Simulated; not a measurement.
## F_C (+1) in a 54-atom cell of SiC (F-43m)

How does the lattice of SiC (F-43m) respond to F_C at charge +1, and which states lie at the filling edge? The model is a cell of 54 host atoms with 1 C taken out and 1 F put in.

Program: an electronic-structure code. Level of theory: plane-wave PAW DFT, r2SCAN; relaxation and single points of a defect supercell at fixed charge in a uniform background. Results are calculated unless marked as measured.

## Step 1: The structure

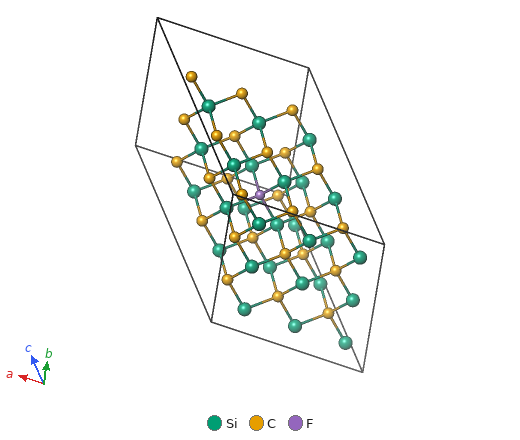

The starting structure, seen from a free direction (silicon teal, carbon orange, fluorine purple).

The cell holds 54 atoms: 27 Si, 26 C and 1 F. Its edges and angles: a = 9.242 Å, b = 9.242 Å, c = 9.242 Å, α = 60.0°, β = 60.0°, γ = 60.0°. It derives from SiC (space group F-43m). Nearest the centre at fractional (0.417, 0.417, 0.417): F28 at 0.00 Å, Si29 at 1.89 Å, Si33 at 1.89 Å, Si45 at 1.89 Å, Si27 at 1.89 Å, C46 at 3.08 Å, C34 at 3.08 Å, C16 at 3.08 Å. The cell carries charge +1.

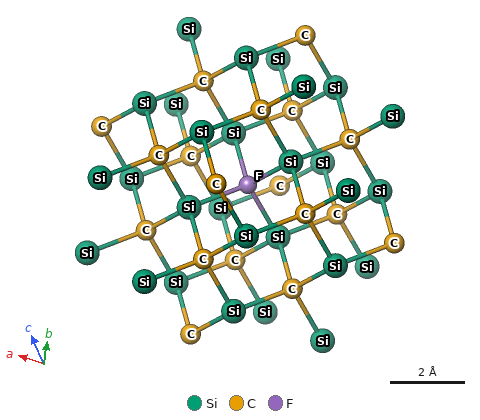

The atoms within 5 Å of the centre.

As a file:

```xyz
54
Lattice="0.0000 6.5349 6.5349 6.5349 0.0000 6.5349 6.5349 6.5349 0.0000" Properties=species:S:1:pos:R:3 pbc="T T T"
Si    0.0000    0.0000    0.0000
C     1.0891    1.0891    1.0891
Si    2.1783    2.1783    0.0000
C     3.2674    3.2674    1.0891
Si    4.3566    4.3566    0.0000
C     5.4457    5.4457    1.0891
Si    2.1783    0.0000    2.1783
C     3.2674    1.0891    3.2674
Si    4.3566    2.1783    2.1783
C     5.4457    3.2674    3.2674
Si    6.5349    4.3566    2.1783
C     7.6240    5.4457    3.2674
Si    4.3566    0.0000    4.3566
C     5.4457    1.0891    5.4457
Si    6.5349    2.1783    4.3566
C     7.6240    3.2674    5.4457
Si    8.7132    4.3566    4.3566
C     9.8023    5.4457    5.4457
Si    0.0000    2.1783    2.1783
C     1.0891    3.2674    3.2674
Si    2.1783    4.3566    2.1783
C     3.2674    5.4457    3.2674
Si    4.3566    6.5349    2.1783
C     5.4457    7.6240    3.2674
Si    2.1783    2.1783    4.3566
C     3.2674    3.2674    5.4457
Si    4.3566    4.3566    4.3566
F     5.4457    5.4457    5.4457
Si    6.5349    6.5349    4.3566
C     7.6240    7.6240    5.4457
Si    4.3566    2.1783    6.5349
C     5.4457    3.2674    7.6240
Si    6.5349    4.3566    6.5349
C     7.6240    5.4457    7.6240
Si    8.7132    6.5349    6.5349
C     9.8023    7.6240    7.6240
Si    0.0000    4.3566    4.3566
C     1.0891    5.4457    5.4457
Si    2.1783    6.5349    4.3566
C     3.2674    7.6240    5.4457
Si    4.3566    8.7132    4.3566
C     5.4457    9.8023    5.4457
Si    2.1783    4.3566    6.5349
C     3.2674    5.4457    7.6240
Si    4.3566    6.5349    6.5349
C     5.4457    7.6240    7.6240
Si    6.5349    8.7132    6.5349
C     7.6240    9.8023    7.6240
Si    4.3566    4.3566    8.7132
C     5.4457    5.4457    9.8023
Si    6.5349    6.5349    8.7132
C     7.6240    7.6240    9.8023
Si    8.7132    8.7132    8.7132
C     9.8023    9.8023    9.8023
```

Screening for the image-charge correction: ε∞ = 7.06, ε0 = 10.43, computed on the host (DFPT, PBEsol, on the r2SCAN cell), and a cell off the functional's own equilibrium shifts the ionic part.

The cell's shortest repeat is 9.2 Å.

## Step 2: Relaxing the atoms, r2SCAN

Random displacements of about 0.05 Å break the site symmetry at the start, so that the relaxation can reach a distorted minimum if there is one. Forces are taken on a 2×2×2 shifted mesh. The cell holds 1 electron fewer than the neutral one, with a uniform background that keeps it neutral on the whole.

qp1.relax/input.yaml reads:

```yaml
crystal:
  lattice:
    - [0.0, 2.17829624, 2.17829624]
    - [2.17829624, 0.0, 2.17829624]
    - [2.17829624, 2.17829624, 0.0]
  atoms:
    - { symbol: Si, position: [0.0, 0.0, 0.0] }
    - { symbol: C, position: [0.25, 0.25, 0.25] }
  supercell: [3, 3, 3]
  defects: [{ substitution: { at: 27, symbol: F } }]
total_charge: 1
basis:
  ecutwfc: 500
  xc_grid: 2
hamiltonian:
  xc: r2scan
  pseudopotentials: { kind: paw, paw: { folder: soft_1 } }
kpoints:
  mp_grid: { grid: [2, 2, 2], shift: [0.5, 0.5, 0.5] }
scf:
  occupations: { method: fixed }
  max_iter: 60
output:
  forces: true
  charged_corrections: { epsilon: 7.06, static_epsilon: 10.43 }
relax:
  f_tol: 0.02
  max_steps: 80
  random_displacement: { amplitude: 0.05, seed: 5863 }
checkpoint:
  write: "../qp1.relax.run"
  compress: false
  write_wavefunctions: true
  write_every: 100000
```

On the command line:

```
$ dft run input.yaml --threads 4 --pin off --max-ram 7536MiB --backend cpu --events-out ev --progress --plain --runs-dir out
```

Numbers of over 12 decimals in the logs are rounded to 6 here.

The log of the run:

```text
[... repeated set-up lines and file paths are left out, and long positions are rounded to six places ...]
Engine: dft, x86_64-unknown-linux-gnu
Pseudopotentials: kind: paw
Pseudopotential: Si, paw, valence charge 4, recommended cutoff 500 eV (meta_gga), soft_1/Si.paw
Pseudopotential: C, paw, valence charge 4, recommended cutoff 500 eV (meta_gga), soft_1/C.paw
Pseudopotential: F, paw, valence charge 7, recommended cutoff 500 eV (meta_gga), soft_1/F.paw
Functional definition: r2SCAN
  parameter k0 = 0.174
  parameter k1 = 0.065
  parameter a1 = 4.9479
  exchange = r2scan_x(k0 = k0, k1 = k1, a1 = a1)
  correlation = r2scan_c
Crystal: 54 atoms, lattice volume = 558.142 Å³
Basis set: ecut = 500 eV, 14163 PW (Γ), exchange–correlation on 144×144×144 points (8 copies of the dense FFT grid, shifted against one another)
Bands: 163, of which v1, the nominal top of the filled ones, is band 109 counted from 1 (108 counted from 0)
Symmetry: 1 space group operations
k-points: 4 of 8 (time reversal used)
Non-local potential: Si, projectors of the file, l = 0: 2, l = 1: 2, l = 2: 1
Non-local potential: C, projectors of the file, l = 0: 2, l = 1: 2, l = 2: 1
Non-local potential: F, projectors of the file, l = 0: 2, l = 1: 2, l = 2: 1
PAW form: soft (Blöchl's): semilocal exchange-correlation on the pseudo side does not see the compensation charge
PAW frozen core: Si, regenerated for the run's functional (the file was generated under x = pbe(κ = 0.804, μ = 0.219515), c = pbe(β = 0.066725))
PAW frozen core: C, regenerated for the run's functional (the file was generated under x = pbe(κ = 0.804, μ = 0.219515), c = pbe(β = 0.066725))
PAW frozen core: F, regenerated for the run's functional (the file was generated under x = pbe(κ = 0.804, μ = 0.219515), c = pbe(β = 0.066725))
PAW one-centre angular grid: Si, 302 points (default); XC on 160 Gauss nodes
PAW one-centre angular grid: C, 302 points (default); XC on 219 of its mesh's 2255 points in the sphere
PAW one-centre angular grid: F, 302 points (default); XC on 160 Gauss nodes
Initial density: superposition of atomic densities (chi_scale 0.1, normalization cell, long waves kept (reshape's long-wave potential 0.68 eV rms))
Initial wavefunctions: pseudopotential atomic-orbital guess
Functional: x = r2scan, c = r2scan; τ floored in thin density (d = 2e-4 eV/Å³)
SCF iter   1: F=—  HF=-24689.427293 eV  |F-HF|=—  |Δ(HF+E_count)|=         —  Δρ=1.78e-1  dr2=2.77e2  dr2_τ=1.64e1  ethr=3.10e-3  ⟨swp⟩=5.0  Hψ=2288  notcnv=0  defer=204
preconditioner: auto → Resta (q_TF=auto, 2.333 Å⁻¹)  ε∞=3.9  [insulator: Δε(μ)=0.114 eV  Ē_g=13.641 eV  n_scr=112 (ndim 8)  ℏωp=23.2 eV  f_vac=0.000  ε∞_Penn≈3.9]
SCF iter   2: F=—  HF=-24629.282314 eV  |F-HF|=—  |Δ(HF+E_count)|=    6.01e1  Δρ=8.22e-2  dr2=2.58e1  dr2_τ=3.88e0  ethr=3.10e-3  ⟨swp⟩=5.8  Hψ=2295  notcnv=0  defer=203
SCF iter   3: F=—  HF=-24625.267106 eV  |F-HF|=—  |Δ(HF+E_count)|=    4.02e0  Δρ=2.87e-2  dr2=4.28e0  dr2_τ=2.54e-1  ethr=3.10e-3  ⟨swp⟩=4.5  Hψ=1704  notcnv=0  defer=205
SCF iter   4: F=—  HF=-24625.531261 eV  |F-HF|=—  |Δ(HF+E_count)|=   2.64e-1  Δρ=1.04e-2  dr2=4.52e-1  dr2_τ=2.00e-2  ethr=1.96e-3  ⟨swp⟩=5.0  Hψ=1085  notcnv=0  defer=208
SCF iter   5: F=—  HF=-24625.605163 eV  |F-HF|=—  |Δ(HF+E_count)|=   7.39e-2  Δρ=1.60e-3  dr2=1.07e-2  dr2_τ=8.91e-4  ethr=2.07e-4  ⟨swp⟩=4.5  Hψ=914  notcnv=0  defer=208
SCF iter   6: F=—  HF=-24625.606776 eV  |F-HF|=—  |Δ(HF+E_count)|=   1.61e-3  Δρ=3.37e-4  dr2=6.57e-4  dr2_τ=4.85e-5  ethr=4.90e-6  ⟨swp⟩=3.0  Hψ=914  notcnv=0  defer=208
SCF iter   7: F=—  HF=-24625.606708 eV  |F-HF|=—  |Δ(HF+E_count)|=   6.89e-5  Δρ=9.99e-5  dr2=5.25e-5  dr2_τ=5.94e-6  ethr=3.01e-7  ⟨swp⟩=3.0  Hψ=963  notcnv=0  defer=208
SCF iter   8: F=-24625.606704 eV  HF=-24625.606705 eV  |F-HF|=1.14e-6  |Δ(HF+E_count)|=   2.09e-6  Δρ=2.24e-5  dr2=3.04e-6  dr2_τ=3.13e-7  ethr=4.59e-9  ⟨swp⟩=6.0  Hψ=2302  notcnv=0
SCF 1 converged in 8 iterations: F = -24625.606704 eV  dr2 = 3.04e-6
  greatest PAW one-centre occupation: 0.960 electrons in one spin orbital (limit 2), on the F atom at site 27 (counted from 0), in its partial waves of l = 0
relax step   1: F+E_penalty+E_count = -24625.60670432 eV  Δ(F+E_penalty+E_count) = +0.000e0 eV  max|allowed force component| = 4.957e0 eV/Å  Δτ_max = 0.0000 Å  (8 SCF iters, dr2 threshold 1.00e-5 eV, accepted)
[... the SCF cycles and remarks between the steps are left out from here to the last step ...]
relax step   2: F+E_penalty+E_count = -24629.25666505 eV  Δ(F+E_penalty+E_count) = -3.650e0 eV  max|allowed force component| = 2.281e0 eV/Å  Δτ_max = 0.1415 Å  (6 SCF iters, dr2 threshold 1.00e-4 eV, accepted)
relax step   3: F+E_penalty+E_count = -24630.47244548 eV  Δ(F+E_penalty+E_count) = -1.216e0 eV  max|allowed force component| = 9.395e-1 eV/Å  Δτ_max = 0.2000 Å  (6 SCF iters, dr2 threshold 1.00e-4 eV, accepted)
relax step   4: F+E_penalty+E_count = -24630.64769098 eV  Δ(F+E_penalty+E_count) = -1.752e-1 eV  max|allowed force component| = 2.335e-1 eV/Å  Δτ_max = 0.1349 Å  (6 SCF iters, dr2 threshold 1.00e-4 eV, accepted)
relax step   5: F+E_penalty+E_count = -24630.66197500 eV  Δ(F+E_penalty+E_count) = -1.428e-2 eV  max|allowed force component| = 1.206e-1 eV/Å  Δτ_max = 0.0590 Å  (6 SCF iters, dr2 threshold 3.41e-6 eV, accepted)
relax step   6: F+E_penalty+E_count = -24630.66830792 eV  Δ(F+E_penalty+E_count) = -6.333e-3 eV  max|allowed force component| = 5.305e-2 eV/Å  Δτ_max = 0.0880 Å  (6 SCF iters, dr2 threshold 9.09e-7 eV, accepted)
relax step   7: F+E_penalty+E_count = -24630.66945944 eV  Δ(F+E_penalty+E_count) = -1.152e-3 eV  max|allowed force component| = 4.162e-2 eV/Å  Δτ_max = 0.0296 Å  (6 SCF iters, dr2 threshold 5.45e-7 eV, accepted)
relax step   8: F+E_penalty+E_count = -24630.67035192 eV  Δ(F+E_penalty+E_count) = -8.925e-4 eV  max|allowed force component| = 3.006e-2 eV/Å  Δτ_max = 0.0244 Å  (6 SCF iters, accepted)
relax step   9: F+E_penalty+E_count = -24630.67166927 eV  Δ(F+E_penalty+E_count) = -1.317e-3 eV  max|allowed force component| = 2.893e-2 eV/Å  Δτ_max = 0.0267 Å  (6 SCF iters, dr2 threshold 4.72e-7 eV, accepted)
relax step  10: F+E_penalty+E_count = -24630.69721470 eV  Δ(F+E_penalty+E_count) = -2.555e-2 eV  max|allowed force component| = 2.041e-1 eV/Å  Δτ_max = 0.1969 Å  (7 SCF iters, dr2 threshold 4.37e-7 eV, accepted)
relax step  11: F+E_penalty+E_count = -24630.71944064 eV  Δ(F+E_penalty+E_count) = -2.223e-2 eV  max|allowed force component| = 3.635e-1 eV/Å  Δτ_max = 0.1520 Å  (6 SCF iters, dr2 threshold 3.86e-5 eV, accepted)
relax step  12: F+E_penalty+E_count = -24630.71412275 eV  Δ(F+E_penalty+E_count) = +5.318e-3 eV  max|allowed force component| = 3.252e-1 eV/Å  Δτ_max = 0.0501 Å  (5 SCF iters, dr2 threshold 1.00e-4 eV, rejected (line search))
relax step  13: F+E_penalty+E_count = -24630.73578432 eV  Δ(F+E_penalty+E_count) = -1.634e-2 eV  max|allowed force component| = 9.933e-2 eV/Å  Δτ_max = 0.0244 Å  (7 SCF iters, accepted)
relax step  14: F+E_penalty+E_count = -24630.73794621 eV  Δ(F+E_penalty+E_count) = -2.162e-3 eV  max|allowed force component| = 1.739e-2 eV/Å  Δτ_max = 0.0253 Å  (6 SCF iters, dr2 threshold 7.37e-7 eV, accepted)
iter 1 solved again at ethr=2.03e-11 eV; its pass at ethr=3.10e-3 eV (dr2=4.42e-8 eV) is discarded
SCF iter   1: F=—  HF=-24630.737946 eV  |F-HF|=—  |Δ(HF+E_count)|=         —  Δρ=3.75e-6  dr2=4.41e-8  dr2_τ=6.54e-9  ethr=2.03e-11  ⟨swp⟩=1.0  Hψ=1536  notcnv=0  defer=194
SCF iter   2: F=-24630.737946 eV  HF=-24630.737946 eV  |F-HF|=7.97e-9  |Δ(HF+E_count)|=   1.00e-8  Δρ=1.91e-6  dr2=1.19e-8  dr2_τ=9.64e-10  ethr=2.02e-11  ⟨swp⟩=4.0  Hψ=1868  notcnv=0
SCF 15 converged in 2 iterations: F = -24630.737946 eV  dr2 = 1.19e-8
relax step  15: F+E_penalty+E_count = -24630.73794622 eV  Δ(F+E_penalty+E_count) = -1.046e-8 eV  max|allowed force component| = 1.741e-2 eV/Å  Δτ_max = 0.0000 Å  (2 SCF iters, accepted)
NSCF: frozen V_eff on 4 k-points
the band table was solved once a step of the walk had ended and its energy, with any forces and stress, was formed, with the checks that follow a solve (3815 applications of the Hamiltonian). They found nothing against the state; [...]
iter 1 solved again at ethr=5.47e-12 eV; its pass at ethr=3.10e-3 eV (dr2=1.19e-8 eV) is discarded
SCF iter   1: F=—  HF=-24630.737946 eV  |F-HF|=—  |Δ(HF+E_count)|=         —  Δρ=1.91e-6  dr2=1.19e-8  dr2_τ=9.63e-10  ethr=5.47e-12  ⟨swp⟩=1.0  Hψ=1820  notcnv=0
SCF iter   2: F=-24630.737946 eV  HF=-24630.737946 eV  |F-HF|=3.34e-9  |Δ(HF+E_count)|=   5.56e-9  Δρ=1.16e-6  dr2=4.85e-9  dr2_τ=2.66e-10  ethr=5.47e-12  ⟨swp⟩=3.0  Hψ=1429  notcnv=0
SCF 16 converged in 2 iterations: F = -24630.737946 eV  dr2 = 4.85e-9
NSCF: frozen V_eff on 4 k-points
the band table was solved once a step of the walk had ended and its energy, with any forces and stress, was formed, with the checks that follow a solve (2424 applications of the Hamiltonian). They found nothing against the state; [...]
SCF converged after 2 iterations
Free energy (F): -24630.737946 eV
Harris-Foulkes:  -24630.737946 eV  (|F-HF|=3.34e-9)
Internal energy: -24630.737946 eV  (E = F + TS)
E sigma→0 (E₀):  -24630.737946 eV
Fermi energy:    10.226516 eV
--- Per-component energies (eV) ---
  E_band       = 637.623339
  E_kinetic    = 3711.586055
  E_local      = -3194.822642  (includes V_loc(G=0)·N_el)
  E_nonlocal   = 1249.863518
  E_hartree    = 1127.548452
  E_xc         = -2757.990373
  E_vxc        = -3213.910241  (∫ρ·V_xc dr)
  E_paw        = -16843.779300  (= ΣΔE_a)
  E_vpaw       = -322.062120  (= ΣTr[D̂ρ^β])
  E_aug_tail   = 0.000685  (compensation charges beyond the density's cutoff)
  E_vtau       = 151.871148  (kinetic-family band-sum trace: ∫τ·v_τ [+ j·A + Jᵃ·Aᵃ] dr)
  E_ewald      = -7920.405135
  E_core_change = -2.739206  (= ΣΔE_core)
  E_smearing   = -0.000000  (= −TS)
  E_closure    = -0.000000  (closes the sum)
  E_deformation_potential = 18.020565  (in the stress; not in F)
  Σ components = -24630.737946   (vs F -24630.737946, Δ=0.00e0)
--- Forces (eV/Å), atoms counted from 1 ---
  atom   1  Si     0.00230769     0.00298713     0.00078782
  atom   2  C      0.00246825     0.00340895    -0.00639757
  [... 9 atoms left out ...]
  atom  12  C     -0.00136048    -0.00125160     0.00364111
  [... 3 atoms left out ...]
  atom  16  C      0.00555785     0.00124534    -0.00267589
  [... 10 atoms left out ...]
  atom  27  Si    -0.00389328    -0.00455577     0.00143565
  atom  28  F      0.01034953     0.00999586    -0.00314217
  atom  29  Si    -0.00435032    -0.00539804    -0.01221211
  atom  30  C     -0.01541894    -0.01485236     0.00500441
  [... 2 atoms left out ...]
  atom  33  Si    -0.01579048    -0.00775762     0.00994005
  atom  34  C      0.00561787    -0.00176299    -0.00458116
  [... 10 atoms left out ...]
  atom  45  Si    -0.00983011    -0.01744717     0.01047372
  atom  46  C      0.00078588     0.00746388    -0.00442883
  [... 8 atoms left out ...]
  max |Σ_I F_I| component: 6.21e-3 eV/Å
--- Charged-cell corrections in eV (Makov–Payne, q = +1.000 e, ε = 10.430) ---
  F (periodic)     = -24630.737946  (uncorrected; the corrections below are reported, never added to it)
  E_corr1          = +0.242156  (monopole, q²α_M/2εL)
  F Makov-Payne    = -24630.495790  (F + E_corr1; no measured alignment; for a localised charge, not one spread in a band: unchecked)
  no potential alignment in this run, which stands beside a crystal: run the host's input off dft write-host-input, and read the two finished runs by dft place-levels (neither reads a slab, a wire or a sheet, whose cell leaves a vacuum)
--- Band table (eV) ---
  k-point 0: bands = ["-18.9192", "-6.6275", "-5.6027", "-4.9950", [... 155 left out ...] "17.9491", "18.0680", "18.1789", "18.2496"]
  k-point 1: bands = ["-18.9192", "-6.2925", "-5.9385", "-5.5033", [... 155 left out ...] "17.9515", "17.9982", "18.0736", "18.1557"]
  [... further k-points left out ...]
--- Relaxed structure (15 steps of the walk, 14 accepted, 0 SCFs on fresh bases) ---
  F+E_penalty+E_count = -24630.73794622 eV   max|allowed force component| = 1.741e-2 eV/Å
  atoms:
    - { symbol: Si, position: [0.000959, 0.000411, 2.4468109265274275e-5] }
    - { symbol: C, position: [0.084023, 0.083489, 0.083908] }
    [... 9 atoms left out ...]
    - { symbol: C, position: [0.079513, 0.417002, 0.754094] }
    [... 3 atoms left out ...]
    - { symbol: C, position: [0.094377, 0.744712, 0.414239] }
    [... 10 atoms left out ...]
    - { symbol: Si, position: [0.319297, 0.318736, 0.329302] }
    - { symbol: F, position: [0.356679, 0.356113, 0.477496] }
    - { symbol: Si, position: [0.319300, 0.318740, 0.700223] }
    - { symbol: C, position: [0.417205, 0.416650, 0.746936] }
    [... 2 atoms left out ...]
    - { symbol: Si, position: [0.349869, 0.675518, 0.321079] }
    - { symbol: C, position: [0.422412, 0.752438, 0.416451] }
    [... 10 atoms left out ...]
    - { symbol: Si, position: [0.676049, 0.349335, 0.321094] }
    - { symbol: C, position: [0.752980, 0.421873, 0.416444] }
    [... 8 atoms left out ...]
```

Wall time 7.1 min (4 threads of Intel Xeon Platinum 8259CL at 2.50GHz (Skylake/Cascade Lake), shared host); peak memory 2.8 GiB; 26 min of CPU time.

Relaxation path:

| step | energy less that of the first step (eV) | largest force component (eV/Å) |
| --- | --- | --- |
| 1 | 0.0000 | 4.9566 |
| 2 | -3.6500 | 2.2807 |
| 3 | -4.8657 | 0.9395 |
| 4 | -5.0410 | 0.2335 |
| 5 | -5.0553 | 0.1206 |
| 6 | -5.0616 | 0.0530 |
| 7 | -5.0628 | 0.0416 |
| 8 | -5.0636 | 0.0301 |
| 9 | -5.0650 | 0.0289 |
| 10 | -5.0905 | 0.2041 |
| 11 | -5.1127 | 0.3635 |
| 12 | -5.1074 | 0.3252 |
| 13 | -5.1291 | 0.0993 |
| 14 | -5.1312 | 0.0174 |
| 15 | -5.1312 | 0.0174 |

Relaxation step 12 was tried and not accepted.

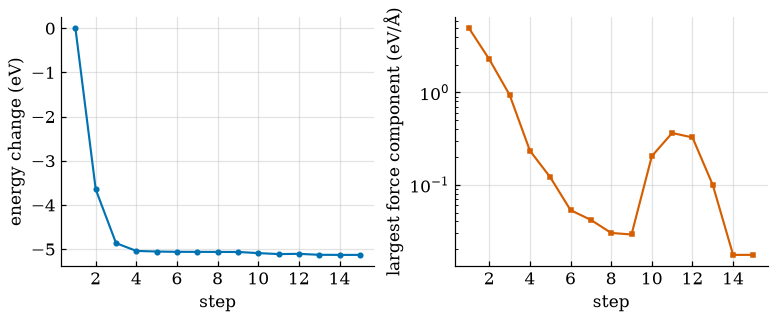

Energy and largest force along the relaxation.

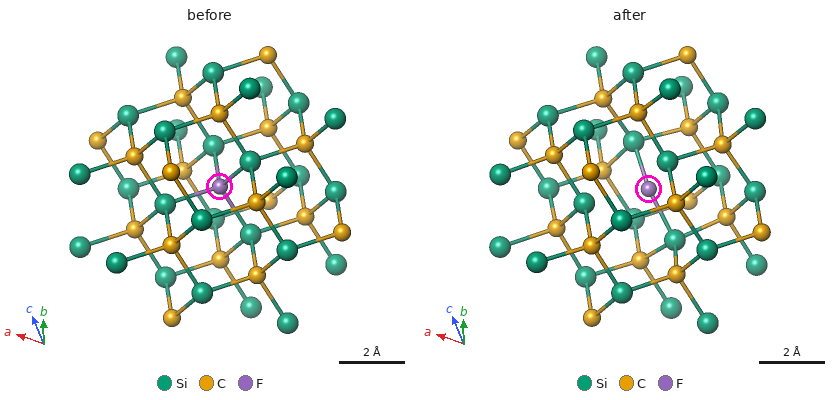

Before and after: the atoms that start within 5 Å of the centre. F28, which moves most, is ringed if it is among them.

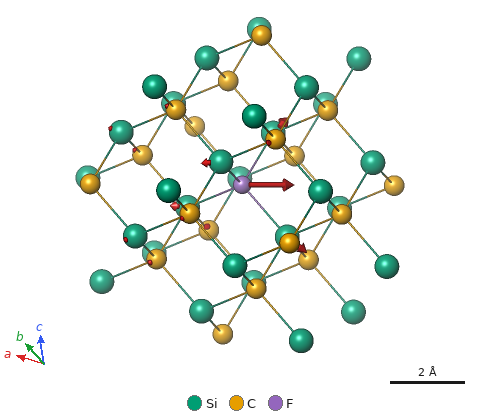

Displacements in the relaxation from the typed sites near the centre, exaggerated, the mean shift taken out; the longest in the cell stands for 0.79 Å.

The atoms that moved most (Å, from the sites as typed, ahead of the random displacement, the mean shift of all atoms taken out):

| atom | dx | dy | dz | length |
| --- | --- | --- | --- | --- |
| F28 | 0.001 | 0.001 | -0.788 | 0.788 |
| Si29 | 0.123 | 0.123 | -0.187 | 0.255 |
| Si27 | -0.123 | -0.123 | -0.187 | 0.255 |
| Si45 | 0.024 | -0.023 | 0.166 | 0.169 |
| Si33 | -0.023 | 0.023 | 0.166 | 0.169 |
| C40 | 0.052 | -0.052 | 0.037 | 0.082 |
| C16 | -0.052 | 0.052 | 0.038 | 0.082 |
| Si49 | -0.017 | -0.017 | 0.061 | 0.066 |

The largest force component ends at 0.0174 eV/Å, within the tolerance of 0.02 eV/Å. The energy fell by 5.13 eV, counted from the randomly displaced start.

Neighbours of F28 at the end:

| atom | distance (Å) |
| --- | --- |
| Si29 | 1.781 |
| Si27 | 1.783 |
| Si45 | 2.539 |
| Si33 | 2.539 |
| C24 | 2.619 |
| C12 | 2.619 |
| C10 | 2.621 |
| C22 | 2.621 |

[end of part 1 of 2]

[Logs are printed without paths, hosts, clocks, repeated set-up lines and the standing remarks that a program may print on its own settings, such as how far it seeks lower states.]

[Hosts, paths, dates, database ids (printed as entryN), source tags and the programs' standing remarks are cut or masked in the printed files.]

[A defect's name tells the site on which it was built; relaxed atoms can leave that site.]

[For some hosts the program warned that the k-mesh of the response run may be too coarse for force constants and the static dielectric constant; such warnings are not shown here.]
